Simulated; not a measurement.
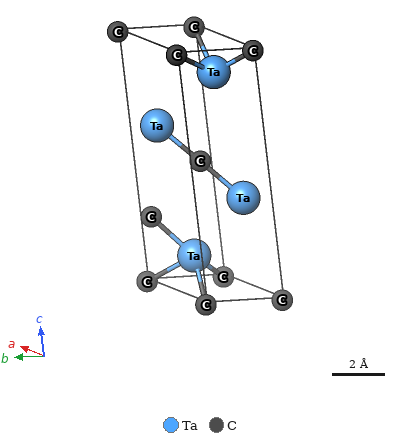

The input geometry (ball-and-stick view of the reduced cell, seen at an oblique angle). An atom can appear more than once, as a periodic image.

**Single-point calculation, with input and output: Ta4C3**

System: Ta4C3 (7 atoms in the cell).
Method: DFT PBEsol, scalar-relativistic, plane waves, PAW, no spin polarisation.

The structure derives from a Materials Project entry. It belongs to a series of runs on one base structure; here: atom 2 moved 0.30 A. Figures and captions count atoms from 1; the log counts them from 0 in places.

Input:
```yaml
crystal:
  lattice:
    - [1.5516367303, 0.8958378839, 10.1645109695]
    - [-1.5516367303, 0.8958378839, 10.1645109695]
    - [0.0, -1.7916757678, 10.1645109695]
  atoms:
    - { symbol: Ta, position: [0.363226394, 0.3889006189, 0.3675701697] }
    - { symbol: Ta, position: [0.6853364691, 0.5312911199, 0.6592738151] }
    - { symbol: Ta, position: [0.1994722851, 0.22514651, 0.2038160608] }
    - { symbol: Ta, position: [0.7842516268, 0.8099258517, 0.7885954025] }
    - { symbol: C, position: [0.4924476949, 0.5181219198, 0.4967914706] }
    - { symbol: C, position: [0.9858712631, 1.011545488, 0.9902150388] }
    - { symbol: C, position: [0.0743942769, 0.1000685018, 0.0787380526] }
basis:
  ecutwfc: 420
kpoints:
  mp_grid: { grid: [12, 12, 12] }
hamiltonian:
  xc: pbesol
scf:
  occupations: { method: gaussian, width: 0.15 }
output:
  forces: true
  stress: true
  eigenvalues: true
```

Launched with:
```bash
dft run input.yaml --threads 2 --pin off --max-ram 5120MiB --backend cpu --events-out ev --progress --plain --runs-dir out
```

What the program printed:
```
basis.fft_grid_basis auto: the FFT boxes are laid along the combinations [[1, 0, -1], [0, 1, -1], [0, 0, 1]] of the cell's own vectors, 3.103, 3.103 and 10.321 Å long. The dense box has 24×24×72 points. Along the cell's own vectors, as sized, it would have 72×72×72, 9.00 times as many. basis.fft_grid_basis: typed keeps the cell's own vectors: state it where this run's energies or levels are differenced outside the engine with another run's, or held beside a run that keeps those vectors.
Engine: dft, x86_64-unknown-linux-gnu
Pseudopotentials: kind: paw
Pseudopotential: Ta, paw, valence charge 13, recommended cutoff 420 eV (normal), Ta.paw
Pseudopotential: C, paw, valence charge 4, recommended cutoff 420 eV (normal), C.paw
Functional definition: PBEsol
  exchange = pbesol_x
  correlation = pbesol_c
Crystal: 7 atoms, lattice volume = 84.773 Å³
Basis set: ecut = 420 eV, 1641 PW (Γ), FFT grids on a1−a3, a2−a3, a3, exchange–correlation on 48×48×144 points (8 copies of the dense FFT grid, shifted against one another)
Bands: 39, of which v1, the nominal top of the filled ones, is band 32 counted from 1 (31 counted from 0)
Symmetry: 1 space group operations
Space group: P1 (ITA 1), of the structure as read, at distance tolerance 4.4e-5 Å
k-points: 868 of 1728 (time reversal used)
Non-local potential: Ta, projectors of the file, l = 0: 3, l = 1: 2, l = 2: 2, l = 3: 1
Non-local potential: C, projectors of the file, l = 0: 2, l = 1: 2, l = 2: 1
PAW form: soft (Blöchl's): semilocal exchange-correlation on the pseudo side does not see the compensation charge
PAW frozen core: Ta, regenerated for the run's functional, and the local potential with it (the file was generated under x = pbe(κ = 0.804, μ = 0.2195149727645171), c = pbe(β = 0.06672455060314922))
PAW frozen core: C, regenerated for the run's functional, and the local potential with it (the file was generated under x = pbe(κ = 0.804, μ = 0.2195149727645171), c = pbe(β = 0.06672455060314922))
PAW one-centre angular grid: Ta, 590 points (default); XC on 64 Gauss nodes
PAW one-centre angular grid: C, 110 points (default); XC on 64 Gauss nodes
Initial density: superposition of atomic densities (neutral atoms: chi_scale 0, normalization atom), corrected by the library's trained network
Initial wavefunctions: pseudopotential atomic-orbital guess
Functional: x = pbesol(κ = 0.804, μ = 0.12345679012345678), c = pbesol(β = 0.046)
SCF iter   1: F=—  HF=-39970.053900 eV  |F-HF|=—  |Δ(HF+E_count)|=         —  Δρ=1.10e-2  dr2=7.39e-1  ethr=1.77e-3  ⟨swp⟩=5.3  Hψ=132661  notcnv=0
preconditioner: auto → Kerker (q_TF=auto, 2.603 Å⁻¹)  [metal: Δε(μ)=0.003 eV  Ē_g=7.628 eV  σ=0.150 eV  W_gap=0.01  n_scr=32 (ndim 8)  ℏωp=22.8 eV  f_vac=0.000  D(μ)=1.81/eV (n_scr^D=6)]
SCF iter   2: F=—  HF=-39970.010762 eV  |F-HF|=—  |Δ(HF+E_count)|=   4.31e-2  Δρ=4.62e-3  dr2=1.44e-1  ethr=1.15e-3  ⟨swp⟩=1.0  Hψ=40796  notcnv=0
SCF iter   3: F=—  HF=-39970.000926 eV  |F-HF|=—  |Δ(HF+E_count)|=   9.84e-3  Δρ=1.64e-3  dr2=1.14e-2  ethr=2.25e-4  ⟨swp⟩=1.2  Hψ=32633  notcnv=0
SCF iter   4: F=—  HF=-39969.999544 eV  |F-HF|=—  |Δ(HF+E_count)|=   1.38e-3  Δρ=5.21e-4  dr2=5.70e-4  ethr=1.78e-5  ⟨swp⟩=2.1  Hψ=40525  notcnv=0
SCF iter   5: F=—  HF=-39969.999438 eV  |F-HF|=—  |Δ(HF+E_count)|=   1.06e-4  Δρ=1.61e-4  dr2=2.92e-5  ethr=8.91e-7  ⟨swp⟩=2.0  Hψ=45310  notcnv=0
SCF iter   6: F=—  HF=-39969.999432 eV  |F-HF|=—  |Δ(HF+E_count)|=   6.10e-6  Δρ=3.79e-5  dr2=2.62e-6  ethr=4.57e-8  ⟨swp⟩=2.0  Hψ=46437  notcnv=0  defer=2
SCF iter   7: F=—  HF=-39969.999432 eV  |F-HF|=—  |Δ(HF+E_count)|=   3.02e-7  Δρ=9.39e-6  dr2=1.47e-7  ethr=4.09e-9  ⟨swp⟩=2.0  Hψ=43117  notcnv=0  defer=2
SCF iter   8: F=-39969.999432 eV  HF=-39969.999432 eV  |F-HF|=1.59e-8  |Δ(HF+E_count)|=   2.12e-8  Δρ=2.89e-6  dr2=1.85e-8  ethr=1.56e-10  ⟨swp⟩=10.0  Hψ=132675  notcnv=0
SCF 1 converged in 8 iterations: F = -39969.999432 eV  dr2 = 1.85e-8
  greatest PAW one-centre occupation: 1.000 electrons in one spin orbital (limit 2), on the Ta atom at site 0 (counted from 0), in its partial waves of l = 0
```

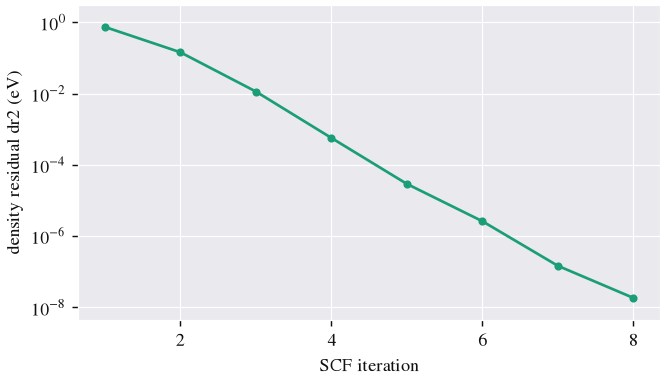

Convergence of the self-consistent field: density residual dr2 against the SCF iteration. The residual falls at every step.

```
SCF converged after 8 iterations
Free energy (F): -39969.999432 eV
Harris-Foulkes:  -39969.999432 eV  (|F-HF|=1.59e-8)
Internal energy: -39969.979078 eV  (E = F + TS)
E sigma→0 (E₀):  -39969.989255 eV
Entropy (-TS):   -0.020354 eV (-2.908 meV/atom)
Fermi energy:    19.208664 eV
--- Per-component energies (eV) ---
  E_band       = -317.149854
  E_kinetic    = 1740.962233
  E_local      = -2384.510238  (includes V_loc(G=0)·N_el)
  E_nonlocal   = 150.184381
  E_hartree    = 830.215027
  E_xc         = -1016.990193
  E_vxc        = -1000.916753  (∫ρ·V_xc dr)
  E_paw        = -33377.363006  (= ΣΔE_a)
  E_vpaw       = -483.300495  (= ΣTr[D̂ρ^β])
  E_aug_tail   = 0.000618  (compensation charges beyond the density's cutoff)
  E_ewald      = -5913.395787
  E_core_change = 0.917887  (= ΣΔE_core)
  E_smearing   = -0.020354  (= −TS)
  E_closure    = 0.000000  (closes the sum)
  Σ components = -39969.999432   (vs F -39969.999432, Δ=0.00e0)
--- Forces (eV/Å), atoms counted from 1 ---
  atom   1  Ta    -0.09499574     0.03106023     0.62299977
  atom   2  Ta    -3.69578328     1.79573279    -2.37889102
  atom   3  Ta     0.02007190     0.04406877     0.17125392
  atom   4  Ta    -0.01159157    -0.00030554    -0.03392979
  atom   5  C     -0.01158014     0.02981474     0.03857711
  atom   6  C      3.78571498    -1.90920952     1.63127535
  atom   7  C      0.00815669     0.00884315    -0.05126659
  max |Σ_I F_I| component: 1.87e-5 eV/Å
--- Stress (GPa, compression-positive) ---
        5.089193      -2.979294       7.319045
       -2.979294       1.760330      -4.048427
        7.319045      -4.048427       4.209573
  P = ⅓ Tr σ = 3.6864 GPa (36.864 kbar)
--- Band table (eV; the first three rows and the last of 868) ---
  k-point 0: bands = ["-49.2239", "-48.9609", "-48.6227", "-48.4580", "-16.0574", "-15.7121", "-15.5357", "-15.5327", "-15.3004", "-15.2827", "-15.2403", "-15.0394", "-14.9144", "-14.8765", "-14.7741", "-14.7455", "5.0483", "6.3392", "7.8467", "11.1846", "12.7589", "14.5685", "14.5855", "14.9624", "15.2335", "15.8114", "16.6332", "16.6887", "16.8002", "18.0980", "18.7697", "18.8252", "19.8057", "19.8540", "20.3005", "20.4380", "20.5009", "20.9340", "21.0688"]
  k-point 1: bands = ["-49.2213", "-48.9583", "-48.6202", "-48.4556", "-16.0426", "-15.7108", "-15.5796", "-15.5444", "-15.3513", "-15.2745", "-15.2433", "-15.0599", "-14.9482", "-14.8734", "-14.7990", "-14.7670", "5.2126", "6.4421", "7.8842", "11.3747", "12.7623", "14.3911", "14.6621", "14.8554", "15.1486", "15.7953", "16.2852", "16.5948", "16.7645", "18.1054", "18.5223", "18.9786", "19.1638", "19.7782", "20.1967", "20.5376", "20.8018", "21.2048", "21.2757"]
  k-point 2: bands = ["-49.2142", "-48.9512", "-48.6132", "-48.4490", "-16.0023", "-15.7397", "-15.6691", "-15.5728", "-15.4604", "-15.3025", "-15.2352", "-15.1305", "-15.0066", "-14.9092", "-14.8635", "-14.7949", "5.6730", "6.7133", "7.9442", "11.8843", "12.8385", "13.9357", "14.4201", "14.8577", "15.1007", "15.3483", "15.9333", "16.4039", "16.6457", "17.5160", "18.3905", "18.6861", "19.4279", "19.8352", "20.1608", "20.4888", "21.1106", "21.5854", "22.0623"]
  k-point 867: bands = ["-49.2239", "-48.9609", "-48.6227", "-48.4580", "-16.0370", "-15.7626", "-15.5357", "-15.5327", "-15.2989", "-15.2548", "-15.2146", "-15.0422", "-14.9149", "-14.8979", "-14.7744", "-14.7456", "5.1349", "6.1098", "8.0935", "10.9086", "13.0315", "14.5713", "14.6125", "14.9987", "15.1678", "15.3995", "16.7160", "16.7838", "17.4121", "17.7526", "18.6846", "18.7311", "19.5431", "19.8995", "20.0524", "20.3033", "20.6654", "21.1631", "21.6131"]
```

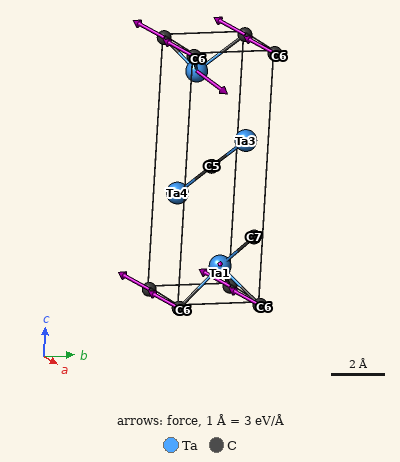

Forces on the atoms as pink arrows (ball-and-stick view of the reduced cell, seen slightly off an axis; atoms are numbered from 1 in the order of the input); the smallest are left out. The largest act on Ta2 (4.75 eV/Å); C6 (4.54 eV/Å). The geometry is not a stationary point of this energy.

Results in brief:

- outcome: converged
- space group (tolerance 0.01 Å): P1 (1)
- electrons treated: 64
- free energy: −39969.9994 eV
- Fermi energy: 19.209 eV
- gap on the k-point mesh: none (metallic)
- pressure: 3.69 GPa
- largest force (length of the vector): 4.748 eV/Å
- hardware: 2 threads of Intel Xeon @ 2.50GHz (Skylake/Cascade Lake), 192 GiB of memory available, shared host
- wall time: 2.2 min (CPU time 4.3 min)
- peak memory: 2 GiB

Notes:

Spin–orbit coupling is left out, which matters for Ta.
